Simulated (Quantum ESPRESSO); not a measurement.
# Angle-resolved view of the (110) face of bcc Cs (4-atom slab), part 3 of 5

How far below the vacuum do the levels of the (110) face of bcc Cs (4-atom slab) lie, and where along the normal do they sit? Spin–orbit coupling is left out of the bands unless a step names it.

Quantum ESPRESSO 7.5; DFT, PBEsol, plane waves, ultrasoft GBRV pseudopotentials, scalar-relativistic.

So far: The starting structure; Relaxation; Self-consistent run; Planar potential and vacuum level.

## Step 5: Projected DOS and spectra

projwfc.x splits the states by atom and shell, which the spectra need, since each shell has its own cross section.

Contents of projwfc.in:

```
&projwfc
  prefix = 'pes'
  outdir = './tmp'
  filpdos = 'pes'
  ngauss = 0
  degauss = 0.01102
  DeltaE = 0.05
  Emin = -29.12
  Emax = 12.88
/
```

Started as:

```
$ OMP_NUM_THREADS=1 mpirun -n 4 projwfc.x -in projwfc.in > projwfc.out
```

The program printed:

```text
[banner, memory and clock lines left out]
Program PROJWFC v.7.5 starts

          URL

     ./tmp/pes.save/

     IMPORTANT: XC functional enforced from input :
     Exchange-correlation= PBESOL
                           (   1   4  10   8   0   0   0)
     Any further DFT definition will be discarded
     Please, verify this is what you really want

     negative rho (up, down):  1.812E-06 0.000E+00

     Gaussian broadening (read from input): ngauss,degauss=   0    0.011020

     Calling projwave ....
     one sub-group per band group will be used

     linear algebra parallelized on   4 procs

  Problem Sizes
  natomwfc =           52
  nx       =           26
  nbnd     =           40
  nkstot   =           74
  npwx     =         4916
  nkb      =           72

     Atomic states used for projection
     (read from pseudopotential files):

     state #   1: atom   1 (Cs ), wfc  1 (l=0 m= 1)
     state #   2: atom   1 (Cs ), wfc  2 (l=1 m= 1)
     state #   3: atom   1 (Cs ), wfc  2 (l=1 m= 2)
     state #   4: atom   1 (Cs ), wfc  2 (l=1 m= 3)
     state #   5: atom   1 (Cs ), wfc  3 (l=2 m= 1)
     state #   6: atom   1 (Cs ), wfc  3 (l=2 m= 2)
     state #   7: atom   1 (Cs ), wfc  3 (l=2 m= 3)
     state #   8: atom   1 (Cs ), wfc  3 (l=2 m= 4)
     state #   9: atom   1 (Cs ), wfc  3 (l=2 m= 5)
     state #  10: atom   1 (Cs ), wfc  4 (l=0 m= 1)
     state #  11: atom   1 (Cs ), wfc  5 (l=1 m= 1)
     state #  12: atom   1 (Cs ), wfc  5 (l=1 m= 2)
     state #  13: atom   1 (Cs ), wfc  5 (l=1 m= 3)
     state #  14: atom   2 (Cs ), wfc  1 (l=0 m= 1)
     state #  15: atom   2 (Cs ), wfc  2 (l=1 m= 1)
     state #  16: atom   2 (Cs ), wfc  2 (l=1 m= 2)
[...]
state #  45: atom   4 (Cs ), wfc  3 (l=2 m= 2)
     state #  46: atom   4 (Cs ), wfc  3 (l=2 m= 3)
     state #  47: atom   4 (Cs ), wfc  3 (l=2 m= 4)
     state #  48: atom   4 (Cs ), wfc  3 (l=2 m= 5)
     state #  49: atom   4 (Cs ), wfc  4 (l=0 m= 1)
     state #  50: atom   4 (Cs ), wfc  5 (l=1 m= 1)
     state #  51: atom   4 (Cs ), wfc  5 (l=1 m= 2)
     state #  52: atom   4 (Cs ), wfc  5 (l=1 m= 3)

 k =   0.0000000000  0.0000000000  0.0000000000
==== e(   1) =   -23.16055 eV ====
     psi = 0.486*[#   1]+0.486*[#  40]+0.005*[#  24]+0.005*[#  37]+0.004*[#   5]
          +0.004*[#  44]+0.001*[#  23]+0.001*[#  36]
    |psi|^2 = 1.000
==== e(   2) =   -23.16055 eV ====
     psi = 0.487*[#   1]+0.487*[#  40]+0.004*[#   5]+0.004*[#  24]+0.004*[#  37]
          +0.004*[#  44]+0.002*[#  23]+0.002*[#  36]+0.001*[#  18]+0.001*[#  31]

    |psi|^2 = 1.000
==== e(   3) =   -22.94824 eV ====
     psi = 0.483*[#  14]+0.483*[#  27]+0.005*[#  11]+0.005*[#  24]+0.005*[#  37]
          +0.005*[#  50]+0.002*[#  10]+0.002*[#  23]+0.002*[#  36]+0.002*[#  49]
          +0.001*[#   5]+0.001*[#  18]+0.001*[#  31]+0.001*[#  44]
    |psi|^2 = 1.000
==== e(   4) =   -22.94439 eV ====
     psi = 0.476*[#  14]+0.476*[#  27]+0.010*[#  18]+0.010*[#  31]+0.005*[#  24]
          +0.005*[#  37]+0.004*[#  11]+0.004*[#  50]+0.002*[#  22]+0.002*[#  35]
          +0.001*[#   5]+0.001*[#  10]+0.001*[#  44]+0.001*[#  49]
    |psi|^2 = 1.000
==== e(   5) =    -9.97044 eV ====
     psi = 0.469*[#   2]+0.469*[#  41]+0.016*[#  15]+0.016*[#  28]+0.011*[#  24]
          +0.011*[#  37]+0.003*[#  23]+0.003*[#  36]
    |psi|^2 = 1.000
==== e(   6) =    -9.96877 eV ====
     psi = 0.476*[#   2]+0.476*[#  41]+0.010*[#  15]+0.010*[#  28]+0.007*[#  24]
          +0.007*[#  37]+0.003*[#  23]+0.003*[#  36]+0.002*[#  18]+0.002*[#  31]

    |psi|^2 = 1.000
==== e(   7) =    -9.88097 eV ====
     psi = 0.315*[#   4]+0.315*[#  43]+0.157*[#   3]+0.157*[#  42]+0.015*[#  13]
          +0.015*[#  52]+0.008*[#  12]+0.008*[#  51]+0.002*[#  17]+0.002*[#  30]

    |psi|^2 = 1.000
==== e(   8) =    -9.88088 eV ====
     psi = 0.315*[#   4]+0.315*[#  43]+0.157*[#   3]+0.157*[#  42]+0.015*[#  13]
          +0.015*[#  52]+0.008*[#  12]+0.008*[#  51]+0.001*[#  17]+0.001*[#  20]
          +0.001*[#  30]+0.001*[#  33]
    |psi|^2 = 1.000
==== e(   9) =    -9.86266 eV ====
     psi = 0.307*[#   3]+0.307*[#  42]+0.154*[#   4]+0.154*[#  43]+0.026*[#  12]
          +0.026*[#  51]+0.013*[#  13]+0.013*[#  52]
    |psi|^2 = 1.000
==== e(  10) =    -9.86266 eV ====
     psi = 0.307*[#   3]+0.307*[#  42]+0.154*[#   4]+0.154*[#  43]+0.026*[#  12]
          +0.026*[#  51]+0.013*[#  13]+0.013*[#  52]
    |psi|^2 = 1.000
==== e(  11) =    -9.76452 eV ====
     psi = 0.460*[#  15]+0.460*[#  28]+0.016*[#   2]+0.016*[#  41]+0.007*[#  11]
          +0.007*[#  50]+0.005*[#  23]+0.005*[#  36]+0.004*[#  24]+0.004*[#  37]
          +0.004*[#  10]+0.004*[#  49]+0.002*[#  18]+0.002*[#  31]+0.001*[#   5]
          +0.001*[#  44]
    |psi|^2 = 1.000
==== e(  12) =    -9.69804 eV ====
     psi = 0.318*[#  17]+0.318*[#  30]+0.159*[#  16]+0.159*[#  29]+0.011*[#  26]
          +0.011*[#  39]+0.005*[#  25]+0.005*[#  38]+0.001*[#   7]+0.001*[#  20]
          +0.001*[#  33]+0.001*[#  46]+0.001*[#   4]+0.001*[#  13]+0.001*[#  43]
          +0.001*[#  52]
    |psi|^2 = 1.000
==== e(  13) =    -9.68979 eV ====
     psi = 0.458*[#  15]+0.458*[#  28]+0.014*[#  24]+0.014*[#  37]+0.009*[#  11]
          +0.009*[#  50]+0.008*[#   2]+0.008*[#  41]+0.005*[#  10]+0.005*[#  49]
          +0.003*[#  23]+0.003*[#  36]+0.001*[#   5]+0.001*[#  44]
    |psi|^2 = 1.000
==== e(  14) =    -9.67290 eV ====
     psi = 0.307*[#  17]+0.307*[#  30]+0.153*[#  16]+0.153*[#  29]+0.023*[#  26]
          +0.023*[#  39]+0.011*[#  25]+0.011*[#  38]+0.001*[#   7]+0.001*[#  20]
          +0.001*[#  33]+0.001*[#  46]
    |psi|^2 = 1.000
==== e(  15) =    -9.66017 eV ====
     psi = 0.309*[#  16]+0.309*[#  29]+0.154*[#  17]+0.154*[#  30]+0.025*[#  25]
          +0.025*[#  38]+0.012*[#  26]+0.012*[#  39]
    |psi|^2 = 1.000
==== e(  16) =    -9.66002 eV ====
     psi = 0.305*[#  16]+0.305*[#  29]+0.153*[#  17]+0.153*[#  30]+0.028*[#  25]
          +0.028*[#  38]+0.014*[#  26]+0.014*[#  39]
    |psi|^2 = 1.000
[...]
+0.012*[#  50]+0.006*[#  14]+0.006*[#  27]+0.002*[#  24]+0.002*[#  37]
          +0.002*[#   1]+0.002*[#  40]
[...]
+0.066*[#  37]+0.009*[#   5]+0.009*[#  44]+0.005*[#   1]+0.005*[#  40]
          +0.003*[#  18]+0.003*[#  31]+0.002*[#  14]+0.002*[#  27]+0.002*[#  15]
          +0.002*[#  28]+0.002*[#  11]+0.002*[#  50]+0.001*[#   2]+0.001*[#  41]

[...]
+0.003*[#  28]+0.003*[#  14]+0.003*[#  27]
[...]
+0.001*[#  41]
[...]
+0.001*[#  36]
[...]
+0.001*[#   2]+0.001*[#  41]
[...]
+0.032*[#  35]+0.022*[#   9]+0.022*[#  48]
[...]
+0.044*[#  48]+0.011*[#  22]+0.011*[#  35]
[...]
+0.002*[#  28]+0.002*[#  41]
[...]
+0.032*[#  48]+0.022*[#  22]+0.022*[#  35]
[...]
+0.002*[#   2]+0.002*[#  41]+0.001*[#   8]+0.001*[#  47]
[...]
+0.044*[#  35]+0.011*[#   9]+0.011*[#  48]
[...]
+0.002*[#  36]+0.001*[#   8]+0.001*[#  47]
[...]
+0.001*[#  17]+0.001*[#  30]+0.001*[#  25]+0.001*[#  38]
[...]
+0.001*[#   5]+0.001*[#  44]
[...]
+0.001*[#  24]+0.001*[#  37]
[...]
+0.002*[#  47]+0.002*[#  18]+0.002*[#  31]
[...]
+0.001*[#   8]+0.001*[#  47]
[...]
+0.002*[#  52]
[...]
+0.002*[#  13]+0.002*[#  52]
[...]
+0.005*[#  26]+0.005*[#  39]
[...]
+0.001*[#  17]+0.001*[#  30]+0.001*[#  25]+0.001*[#  38]
[...]
k =   0.0000000000  0.0883883516  0.0000000000
[...]
+0.003*[#  44]+0.002*[#  13]+0.002*[#  52]
[...]
+0.001*[#  23]+0.001*[#  36]+0.001*[#   5]+0.001*[#  44]
[...]
+0.001*[#   5]
[...]
+0.010*[#  37]+0.003*[#  23]+0.003*[#  36]
[...]
+0.001*[#  49]
[...]
+0.001*[#  10]+0.001*[#  49]
[...]
+0.030*[#  51]+0.006*[#  13]+0.006*[#  52]
[...]
+0.001*[#  36]+0.001*[#  37]
[...]
+0.001*[#  13]+0.001*[#  25]+0.001*[#  38]+0.001*[#  52]
[...]
+0.001*[#  23]+0.001*[#  36]+0.001*[#  20]+0.001*[#  33]
[...]
+0.001*[#  41]
[...]
+0.003*[#  20]+0.003*[#  33]+0.003*[#  14]+0.003*[#  27]
[...]
+0.001*[#   2]+0.001*[#  41]
[...]
+0.001*[#  35]+0.001*[#  40]+0.001*[#  26]+0.001*[#  39]
[...]
+0.001*[#   2]+0.001*[#  41]
[...]
+0.002*[#  13]+0.002*[#  52]+0.001*[#   7]+0.001*[#  46]
[...]
+0.002*[#  52]
[...]
+0.002*[#  36]
[...]
+0.001*[#  48]+0.001*[#  52]
[...]
+0.002*[#  13]+0.002*[#  52]+0.001*[#  23]+0.001*[#  36]
[...]
+0.001*[#  44]
[...]
+0.001*[#  11]+0.001*[#  50]
[...]
k =   0.0000000000  0.1767767031  0.0000000000
[...]
+0.001*[#  21]+0.001*[#  34]+0.001*[#  23]+0.001*[#  36]
[...]
+0.001*[#  26]+0.001*[#  39]+0.001*[#  18]+0.001*[#  31]
[...]
+0.003*[#   5]+0.003*[#  44]+0.002*[#  15]+0.002*[#  28]
[...]
+0.004*[#  43]
[...]
+0.001*[#  28]
[...]
+0.002*[#  49]
[...]
+0.001*[#  51]
[...]
k =   0.0000000000  0.2651650547  0.0000000000
[...]
+0.001*[#  52]
[...]
k =   0.0000000000  0.3535534063  0.0000000000
[...]
k =   0.0000000000  0.4419417578  0.0000000000
[...]
k =   0.0000000000 -0.5303301094  0.0000000000
[...]
+0.001*[#  13]+0.001*[#  26]+0.001*[#  39]+0.001*[#  52]
[...]
psi = 0.183*[#   8]+0.183*[#  47]+0.152*[#  10]+0.152*[#
[... cut ...]
[...]
+0.001*[#  51]
[...]
+0.002*[#  12]+0.002*[#  51]+0.002*[#   9]+0.002*[#  48]
[...]
+0.002*[#  21]+0.002*[#  34]+0.002*[#  49]
[...]
+0.001*[#  47]
[...]
k =  -0.5000000000 -0.5303299324  0.0000000000
[...]
+0.001*[#   8]+0.001*[#  47]
[...]
+0.001*[#   8]+0.001*[#  47]
[...]
+0.001*[#  35]+0.001*[#  25]+0.001*[#  38]
[...]
+0.001*[#  38]
[...]
+0.001*[#  35]+0.001*[#  16]+0.001*[#  29]+0.001*[#  32]
[...]
+0.001*[#   8]+0.001*[#  47]
[...]
+0.001*[#  36]
[...]
+0.001*[#  21]+0.001*[#  34]+0.001*[#  50]
[...]
+0.001*[#  50]
[...]
+0.001*[#  11]+0.001*[#  12]+0.001*[#  50]+0.001*[#  51]
[...]
+0.001*[#  38]+0.001*[#  44]
[...]
+0.001*[#  20]+0.001*[#  33]+0.001*[#  46]
[...]
+0.001*[#  52]
[...]
+0.001*[#  27]
[...]
+0.002*[#  45]+0.001*[#  11]+0.001*[#  50]
[...]
+0.004*[#  29]+0.001*[#  19]+0.001*[#  32]
[...]
+0.001*[#  24]+0.001*[#  37]+0.001*[#  26]+0.001*[#  39]
[...]
+0.002*[#  23]+0.002*[#  36]+0.001*[#   4]+0.001*[#  43]
[...]
+0.001*[#  42]+0.001*[#   7]+0.001*[#  46]
[...]
+0.001*[#  42]+0.001*[#  25]+0.001*[#  38]
[...]
+0.001*[#  10]+0.001*[#  49]
    |psi|^2 = 0.986
==== e(  27) =     2.60722 eV ====
     psi = 0.182*[#   7]+0.182*[#  46]+0.096*[#  20]+0.096*[#  33]+0.050*[#   9]
[...]
+0.002*[#   3]+0.002*[#  42]
    |psi|^2 = 0.984
==== e(  28) =     2.80321 eV ====
     psi = 0.285*[#   7]+0.285*[#  46]+0.039*[#  23]+0.039*[#  36]+0.029*[#   5]
[...]
+0.001*[#   8]+0.001*[#  47]+0.001*[#  16]+0.001*[#  29]
    |psi|^2 = 0.982
==== e(  29) =     3.08523 eV ====
     psi = 0.121*[#   5]+0.121*[#  44]+0.092*[#   7]+0.092*[#  46]+0.076*[#   6]
[...]
+0.001*[#  34]+0.001*[#  42]
    |psi|^2 = 0.977
==== e(  30) =     3.23773 eV ====
     psi = 0.087*[#  21]+0.087*[#  34]+0.085*[#  26]+0.085*[#  39]+0.068*[#   6]
[...]
+0.001*[#  11]+0.001*[#  50]+0.001*[#   9]+0.001*[#  48]
    |psi|^2 = 0.977
==== e(  31) =     3.42700 eV ====
     psi = 0.200*[#   5]+0.200*[#  44]+0.086*[#  11]+0.086*[#  50]+0.045*[#  22]
[...]
+0.003*[#  21]+0.003*[#  34]
    |psi|^2 = 0.952
==== e(  32) =     3.44159 eV ====
     psi = 0.107*[#   5]+0.107*[#  44]+0.086*[#  11]+0.086*[#  50]+0.073*[#  20]
[...]
+0.001*[#  43]
    |psi|^2 = 0.832
==== e(  33) =     3.78401 eV ====
     psi = 0.088*[#   7]+0.088*[#  46]+0.083*[#  18]+0.083*[#  31]+0.082*[#  11]
[...]
+0.021*[#  32]+0.017*[#   8]+0.017*[#  47]+0.011*[#  26]+0.011*[#  39]
          +0.010*[#  13]+0.010*[#  52]+0.007*[#   9]+0.007*[#  48]+0.007*[#  25]
          +0.007*[#  38]+0.006*[#  12]+0.006*[#  51]+0.002*[#  15]+0.002*[#  28]

    |psi|^2 = 0.931
==== e(  34) =     3.98679 eV ====
     psi = 0.080*[#  18]+0.080*[#  31]+0.055*[#  12]+0.055*[#  51]+0.053*[#   8]
          +0.053*[#  47]+0.051*[#  20]+0.051*[#  33]+0.048*[#   5]+0.048*[#  44]
          +0.031*[#  13]+0.031*[#  52]+0.026*[#  11]+0.026*[#  50]+0.022*[#   6]
          +0.022*[#  45]+0.022*[#  10]+0.022*[#  49]+0.015*[#  21]+0.015*[#  34]
          +0.014*[#   9]+0.014*[#  25]+0.014*[#  38]+0.014*[#  48]+0.012*[#   7]
          +0.012*[#  46]+0.010*[#  22]+0.010*[#  35]+0.008*[#  19]+0.008*[#  32]
          +0.003*[#  23]+0.003*[#  36]+0.002*[#  26]+0.002*[#  39]+0.001*[#
```

The job ended after 5 s (4 MPI ranks of Arm Neoverse V1, shared host; 20 s of CPU time).

This step gave:

```yaml
zero_of_energy: Fermi level
share_of_occupied_states_in_no_projected_shell: 0.0011 of the occupied states in the window
dos_at_the_fermi_level: 5.218 states/eV/cell
```

The DOS has structure finer than the step of the table below, so its rows give means over 2.5 eV, whole bins alone (the curve runs from -24.5 to 3.14 eV). Peaks (eV: height): total -23.96: 18.1, -10.66: 53.4, 0.94: 14.4; Cs 5p -10.76: 51.1; Cs 5d 1.74: 10.2; Cs 6p -10.66: 1.31, 0.94: 6.05; Cs 6s -10.66: 0.216, 0.04: 1.61.

Table of DOS by E, zero at the Fermi level; means over each step; values in states/eV/cell:

```
E (eV)    total    Cs 5p    Cs 5d   Cs 6p    Cs 6s  Cs 5s
 -22.5    0.473   5.3e-5  0.00760  0.0104  0.00356  0.451
 -20.0        0        0        0       0        0      0
 -17.5        0        0        0       0        0      0
 -15.0        0        0        0       0        0      0
 -12.5  0.00113  0.00110   1.3e-5  1.8e-5   3.8e-6      0
 -10.0     9.60     9.19    0.146   0.226   0.0367      0
  -7.5        0        0        0       0        0      0
  -5.0        0        0        0       0        0      0
  -2.5    0.144        0  0.00176  0.0238    0.118      0
   0.0     5.74        0     2.63    1.99     1.05      0
```

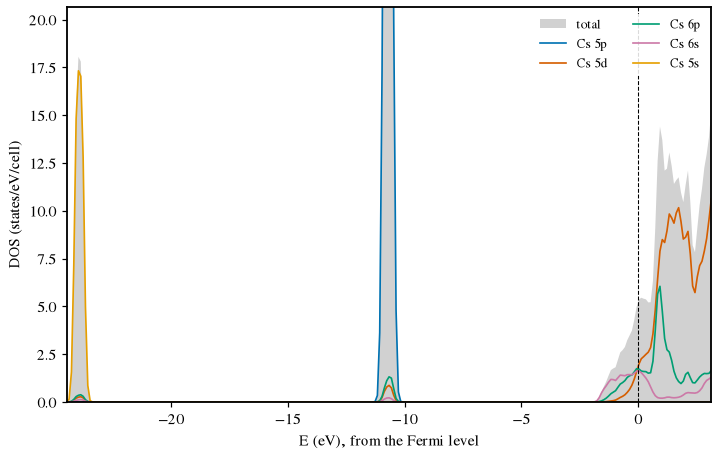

DOS, plotted against E. The peaks of deep states run off the scale.

Sums over each group's atoms; a table of it gives point samples, which can step over narrow peaks. The DOS of the group by E, zero at the Fermi level; 7 of 20 lines; values in states/eV:

```
E (eV)  layer 1: Cs 5p  other layers: Cs 5p  layer 2: Cs 5p  layer 3: Cs 5p  layer 2: Cs 5d  layer 3: Cs 5d  layer 1: Cs 5d
  -2.5               0                    0               0               0               0               0               0
   0.0               0                    0               0               0           0.551           0.551           0.355
   2.5               0                    0               0               0            1.45            1.45            1.76
```

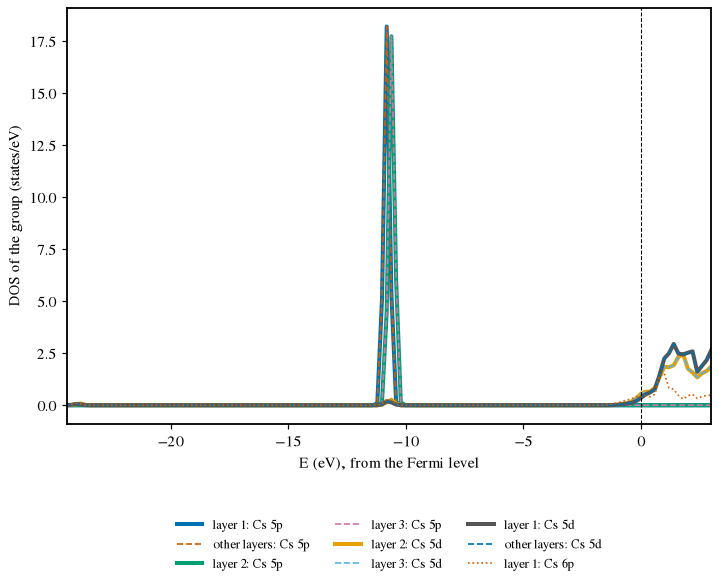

DOS of the group against E.

This run's widths, added to any smearing of the DOS itself: Gaussian 0.3 eV, Lorentzian 0.2 eV plus 0.03 an eV of depth. The intensity by binding energy, zero at the Fermi level; values in % of the maximum within 13 eV:

```
binding energy (eV)  21.2 eV  40.8 eV  600 eV  1486.7 eV  5414.7 eV
                0.0    0.558     1.03   0.899      0.729      0.628
                2.5    0.143    0.151   0.169      0.166      0.172
                5.0    0.287    0.285   0.306      0.305      0.312
                7.5    0.908    0.889   0.933      0.933      0.942
               10.0     20.0     18.4    20.3       20.4       20.5
               12.5        -     3.05    3.02       3.01       3.02
               15.0        -    0.521   0.588      0.584      0.610
               17.5        -    0.221   0.355      0.348      0.401
               20.0        -    0.155   0.513      0.498      0.638
               22.5        -    0.398    3.00       2.90       3.92
```

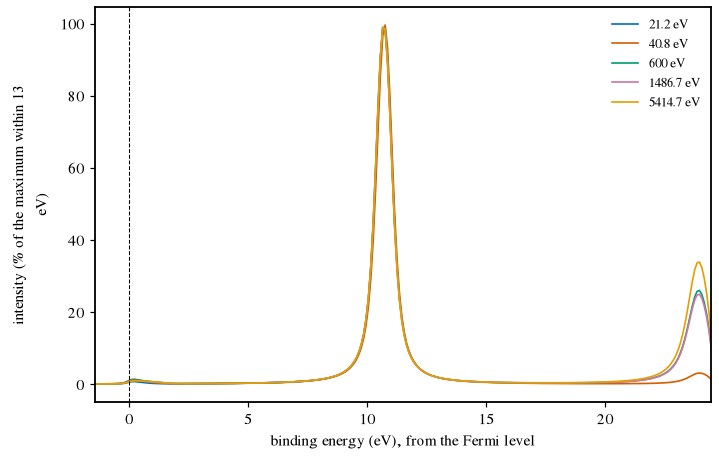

Intensity against binding energy.

Maxima picked by a test of local sharpness, so broad peaks and shoulders can be missing; peaks within 0.45 eV of a curve's cut are left out. Valence peaks, by row:

```
photon energy (eV)  binding energy (eV)  height (% of the maximum within 13 eV)  main shell  its share (%)
              21.2                10.74                                     100       Cs 5p          99.71
              40.8                10.74                                     100       Cs 5p          99.44
               600                23.94                                    26.1       Cs 5s          99.46
               600                10.69                                     100       Cs 5p          99.58
              1487                23.94                                   25.07       Cs 5s          99.52
              1487                10.69                                     100       Cs 5p          99.68
              5415                23.94                                   34.04       Cs 5s          99.71
              5415                10.69                                     100       Cs 5p          99.77
```

[end of part 3 of 5]

[Logs are printed without paths, hosts, clocks, repeated set-up lines and the standing remarks that a program may print on its own settings, such as how far it seeks lower states.]

[Hosts, paths, dates, database ids (printed as entryN), source tags and the programs' standing remarks are cut or masked in the printed files.]

[Maps of the electrostatic potential energy from the unnamed code leave out the sawtooth potential of an applied field or a dipole correction, so their vacuum need not be flat; work functions include it.]
